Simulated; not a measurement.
# CH₄NaO+ (SMILES C[OH+][Na]): one structure at several levels

Aim: energy, forces and dipole at a structure displaced at random from a GFN2-xTB minimum, from CCSD(T) and from density functionals.

Computed with an electronic-structure code, Gaussian basis. Level: single points in def2-TZVPP.

Correlated methods freeze the cores. The outer core shell of Li, Na, Mg and K is correlated.

### Step 1. Where the work starts

7 atoms, charge 1, spin multiplicity 1.

Atoms are counted from 1 here; the program's logs count them from 0.

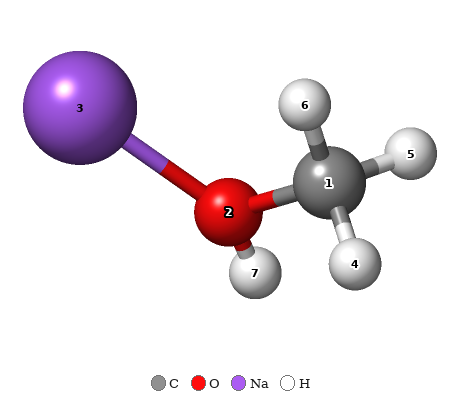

Start geometry, drawn with carbon grey, oxygen red, sodium purple, hydrogen white; atoms are numbered from 1 in the order of the file.

Coordinates:

```xyz
7
charge 1, multiplicity 1
C    -0.5268    0.3130   -0.1696
O     0.7296   -0.5015   -0.1430
Na    1.6133   -0.5523    1.7687
H    -0.4076    1.1973   -0.9099
H    -1.4446   -0.2320   -0.4782
H    -0.7663    0.6949    0.8940
H     0.8366   -0.7580   -1.0011
```

### Step 2. CCSD(T)/def2-TZVPP

Contents of run/in.yaml:

```yaml
crystal:
  periodic: [false, false, false]
  atoms:
    - {symbol: C, position_ang: [-0.526800, 0.313000, -0.169600]}
    - {symbol: O, position_ang: [0.729600, -0.501500, -0.143000]}
    - {symbol: Na, position_ang: [1.613300, -0.552300, 1.768700]}
    - {symbol: H, position_ang: [-0.407600, 1.197300, -0.909900]}
    - {symbol: H, position_ang: [-1.444600, -0.232000, -0.478200]}
    - {symbol: H, position_ang: [-0.766300, 0.694900, 0.894000]}
    - {symbol: H, position_ang: [0.836600, -0.758000, -1.001100]}
basis:
  gaussian: {orbitals: def2-TZVPP}
total_charge: 1
correlation: {method: ccsd_t}
output: {forces: true}
```

No record of the launch command was kept for these runs.

Standard output, cut to the lines that bear on the results:

```text
Functional definition: HF
  name "HF"
  cite "Fock, Z. Phys. 61, 126 (1930) doi:10.1007/BF01340294"
  parent pbe
[...]
987 factors; integrals over basis functions are off by at most 1.0e-3 eV
[...]
mean field -7531.81870478 eV, -276.7892321507 hartree, gradient 2.3e-6 eV, S^2 0.000000; 0 other end points of the search recorded, 0 dependent functions left out
3 core orbitals not correlated: weight in the atoms' cores, before any rotation towards them, 1.000 or more for the frozen orbitals, at most 0.000 for the correlated occupied ones
reference -7531.81870478 eV, -276.7892321507 hartree; 11, 11 occupied and 136, 136 virtual orbitals, 987 factors
second order -15.99923117 eV of doubles, -0.00000000 eV of singles
cycle   1  -16.29668762 eV  change   -3.0e-1 eV  update   6.8e-2
[...]
cycle   9  -16.66018573 eV  change   -4.9e-7 eV  update   5.8e-6
perturbative correction -0.46190350 eV, -0.0169746407 hartree
[...]
Total energy: -7548.94079402 eV, -277.4184573243 hartree
Atom 0 at    -0.526800     0.313000    -0.169600 Å, force    -0.303291     1.486203     0.131886 eV/Å
Atom 1 at     0.729600    -0.501500    -0.143000 Å, force    -2.364345     1.933797     3.171343 eV/Å
Atom 2 at     1.613300    -0.552300     1.768700 Å, force     0.237335    -0.070981     0.305349 eV/Å
Atom 3 at    -0.407600     1.197300    -0.909900 Å, force     0.000714    -1.369782     1.468114 eV/Å
Atom 4 at    -1.444600    -0.232000    -0.478200 Å, force     0.940039    -0.238548     0.093468 eV/Å
Atom 5 at    -0.766300     0.694900     0.894000 Å, force     0.765685    -0.477721    -1.647530 eV/Å
Atom 6 at     0.836600    -0.758000    -1.001100 Å, force     0.723863    -1.262969    -3.522629 eV/Å
Dipole moment:     0.500986    -0.127300     0.701911 e Å
```

It took 56 s on 4 threads, shared host; peak memory 2 GiB.

### Step 3. PBE0-D4/def2-TZVPP

run/in.yaml, as its differences from that of step 2:

```diff
@@ -13,3 +13,3 @@
 total_charge: 1
-correlation: {method: ccsd_t}
-output: {forces: true}
+hamiltonian: {xc: pbe0, dispersion: d4}
+output: {forces: true, orbitals: {seedname: orbitals}}
```

Standard output, cut to the lines that bear on the results:

```text
Functional definition: PBE0
  name "PBE0"
  cite "Adamo & Barone, J. Chem. Phys. 110, 6158 (1999) doi:10.1063/1.478522"
  cite "Perdew, Burke & Ernzerhof, Phys. Rev. Lett. 77, 3865 (1996) doi:10.1103/PhysRevLett.77.3865"
  parent pbe
[...]
853 factors; their error is unknown
[...]
mean field -7555.18070585 eV, -277.6477698547 hartree, gradient 1.1e-5 eV, S^2 0.000000; 0 other end points of the search recorded, 0 dependent functions left out
[...]
reference -7555.18073920 eV, -277.6477710802 hartree; 14, 14 occupied and 136, 136 virtual orbitals, 853 factors
Total energy: -7555.23188715 eV, -277.6496507328 hartree
Atom 0 at    -0.526800     0.313000    -0.169600 Å, force    -0.017063     1.335602     0.188460 eV/Å
Atom 1 at     0.729600    -0.501500    -0.143000 Å, force    -2.619628     2.082194     3.091954 eV/Å
Atom 2 at     1.613300    -0.552300     1.768700 Å, force     0.240846    -0.076100     0.291338 eV/Å
Atom 3 at    -0.407600     1.197300    -0.909900 Å, force    -0.008764    -1.364830     1.462715 eV/Å
Atom 4 at    -1.444600    -0.232000    -0.478200 Å, force     0.912990    -0.239161     0.089471 eV/Å
Atom 5 at    -0.766300     0.694900     0.894000 Å, force     0.737055    -0.469439    -1.661935 eV/Å
Atom 6 at     0.836600    -0.758000    -1.001100 Å, force     0.754563    -1.268266    -3.462004 eV/Å
Dipole moment:     0.495612    -0.126756     0.691070 e Å
```

Wall time 1.1 s (4 threads, shared host); peak memory 0.25 GiB.

### Step 4. wB97M-V/def2-TZVPP

run/in.yaml, as its differences from that of step 3:

```diff
@@ -13,3 +13,3 @@
 total_charge: 1
-hamiltonian: {xc: pbe0, dispersion: d4}
-output: {forces: true, orbitals: {seedname: orbitals}}
+hamiltonian: {xc: {name: wB97M-V}}
+output: {forces: true}
```

The log in run was not kept; the run's report gives a total energy of -7559.700696 eV.

Wall time 3.6 s (4 threads, shared host); peak memory 0.36 GiB.

### Step 5. r2SCAN-D4/def2-TZVPP

run/in.yaml, as its differences from that of step 4:

```diff
@@ -13,3 +13,3 @@
 total_charge: 1
-hamiltonian: {xc: {name: wB97M-V}}
+hamiltonian: {xc: r2scan, dispersion: d4}
 output: {forces: true}
```

The log in run was not kept; the run's report gives a total energy of -7559.022179 eV.

Wall time 1.6 s (4 threads, shared host); peak memory 0.17 GiB.

### Step 6. PBE-D4/def2-TZVPP

run/in.yaml, as its differences from that of step 5:

```diff
@@ -13,3 +13,3 @@
 total_charge: 1
-hamiltonian: {xc: r2scan, dispersion: d4}
+hamiltonian: {xc: pbe, dispersion: d4}
 output: {forces: true}
```

The log in run was not kept; the run's report gives a total energy of -7554.597613 eV.

Run time: 0.85 s. Hardware: 4 threads, shared host; peak memory 0.15 GiB.

### Step 7. CAM-B3LYP-D4/def2-TZVPP

run/in.yaml, as its differences from that of step 6:

```diff
@@ -13,3 +13,3 @@
 total_charge: 1
-hamiltonian: {xc: pbe, dispersion: d4}
+hamiltonian: {xc: {name: CAM-B3LYP}, dispersion: d4}
 output: {forces: true}
```

The log in run was not kept; the run's report gives a total energy of -7559.996568 eV.

It took 1.2 s on 4 threads, shared host; peak memory 0.29 GiB.

### Step 8. HSE06-D4/def2-TZVPP

run/in.yaml, as its differences from that of step 7:

```diff
@@ -13,3 +13,3 @@
 total_charge: 1
-hamiltonian: {xc: {name: CAM-B3LYP}, dispersion: d4}
+hamiltonian: {xc: hse06, dispersion: d4}
 output: {forces: true}
```

The log in run was not kept; the run's report gives a total energy of -7554.928997 eV.

Wall time 1.2 s (4 threads, shared host); peak memory 0.26 GiB.

### Step 9. Comparison

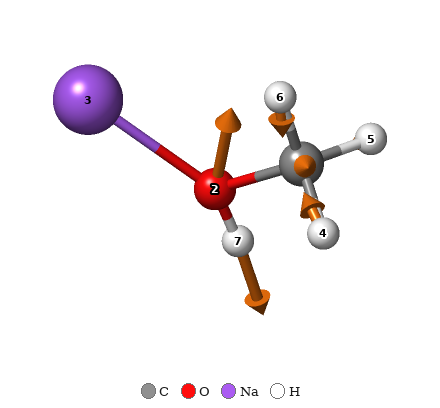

Forces at CCSD(T); the longest arrow is 4.40 eV/Å.

```tsv
method	RMS force component (eV/Å)	RMS error against CCSD(T) (eV/Å)	angle to CCSD(T) forces (°)
CCSD(T)	1.462	reference	reference
PBE0-D4	1.469	0.100	3.9
wB97M-V	1.474	0.043	1.6
r2SCAN-D4	1.458	0.021	0.8
PBE-D4	1.510	0.179	6.7
CAM-B3LYP-D4	1.496	0.068	2.3
HSE06-D4	1.470	0.099	3.9
```

Energy less the free neutral atoms in their ground states at the same level (atoms from separate runs):

Differences are taken before rounding.

```tsv
method	rung	energy less atoms (kJ/mol)	from CCSD(T) (kJ/mol)
PBE-D4	GGA	-1737.6	-61.1
r2SCAN-D4	meta-GGA	-1715.3	-38.8
PBE0-D4	hybrid	-1696.4	-20.0
HSE06-D4	screened hybrid	-1698.8	-22.3
CAM-B3LYP-D4	range-separated hybrid	-1713.1	-36.7
wB97M-V	range-separated hybrid	-1724.3	-47.8
Hartree-Fock	wavefunction	-1129.1	+547.4
MP2	wavefunction	-1697.4	-21.0
CCSD	wavefunction	-1650.3	+26.1
CCSD(T)	wavefunction	-1676.5	0
```

Cost and force error (times from a shared host):

```tsv
method	time	RMS force error (eV/Å)
CCSD(T)	56 s	0
PBE0-D4	1.1 s	0.100
wB97M-V	3.6 s	0.043
r2SCAN-D4	1.6 s	0.021
PBE-D4	0.85 s	0.179
CAM-B3LYP-D4	1.2 s	0.068
HSE06-D4	1.2 s	0.099
```

### Step 10. Outcome

| quantity | value |
| --- | --- |
| energy less free atoms, CCSD(T)/def2-TZVPP | -1676.5 kJ/mol |
| RMS force component | 1.458 to 1.510 eV/Å over the methods |
| RMS force error | PBE0-D4 0.100, wB97M-V 0.043, r2SCAN-D4 0.021, PBE-D4 0.179, CAM-B3LYP-D4 0.068, HSE06-D4 0.099 eV/Å |
| HOMO and LUMO, PBE0-D4 | -13.49 and -5.48 eV |
| T1 diagnostic | 0.008 |

Against CCSD(T) the functionals' energies less atoms differ by -61.1 to -20.0 kJ/mol, PBE-D4 by -61.1 kJ/mol. CCSD(T) in triple zeta still lacks some correlation energy of the bonds, so part of these gaps is its own basis error and they don't rank the functionals. The forces of r2SCAN-D4 come nearest to CCSD(T), those of PBE-D4 are farthest. Frozen-core CCSD(T) forces in triple zeta carry basis errors of their own, and this is one geometry, so small gaps rank nothing.
